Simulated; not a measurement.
# SnS: density of states, PBE, LDA and PBEsol

SnS (space group Pnma, No. 62), with a = 11.200 Å, b = 3.987 Å and c = 4.334 Å. The same cell was run with PBE, LDA and PBEsol. Each set counts from its own valence-band top. Curves are smoothed (Gaussian, σ = 0.1 eV).

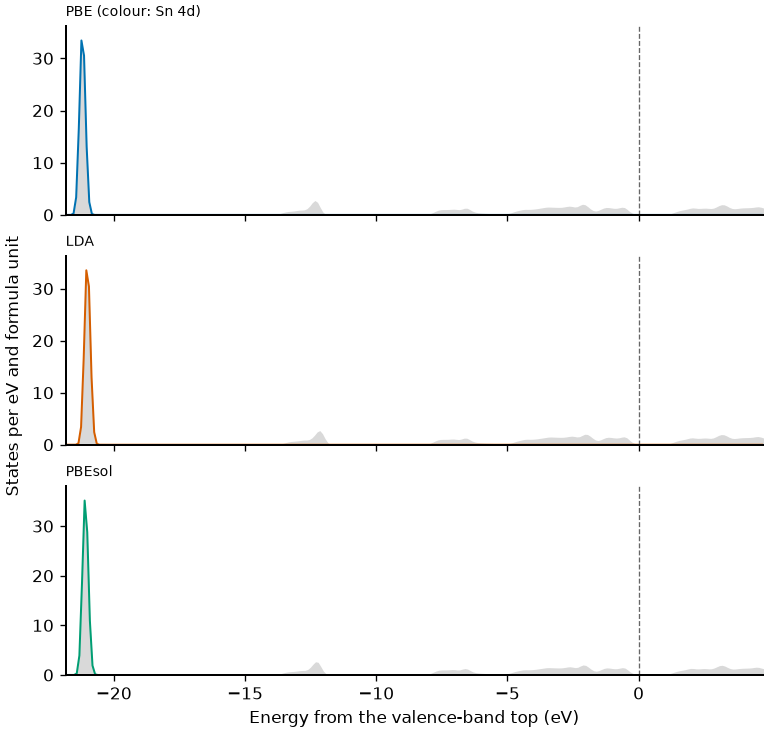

Means are taken over the group of filled bands that holds most of a shell.

| level | gap (eV) | mean energy of filled Sn 4d (eV) | mean energy of filled S 3s (eV) | mean energy of filled S 3p (eV) |
| --- | --- | --- | --- | --- |
| PBE | 0.84 | −21.20 | −12.60 | −3.11 |
| LDA | 0.81 | −21.01 | −12.45 | −3.01 |
| PBEsol | 0.79 | −21.08 | −12.55 | −3.10 |

PBE gives the widest gap, 0.84 eV, and PBEsol the narrowest, 0.79 eV. Counted from the valence-band top, the filled Sn 4d states lie at −21.01 eV on average with LDA and at −21.20 eV with PBE.

Spin–orbit coupling is left out; with Sn it would split and shift some states.

Values given without a source come from calculations.

Measured cost of the runs behind these results (SCF, bands and DOS, SnS, 8 atoms, k-mesh 2×6×6, cutoff 420 eV, dense mesh 4×10×10), all on 2 threads of Arm Neoverse V1, shared host:

| level | wall time |
| --- | --- |
| PBE | 71 s |
| LDA | 72 s |
| PBEsol | 73 s |
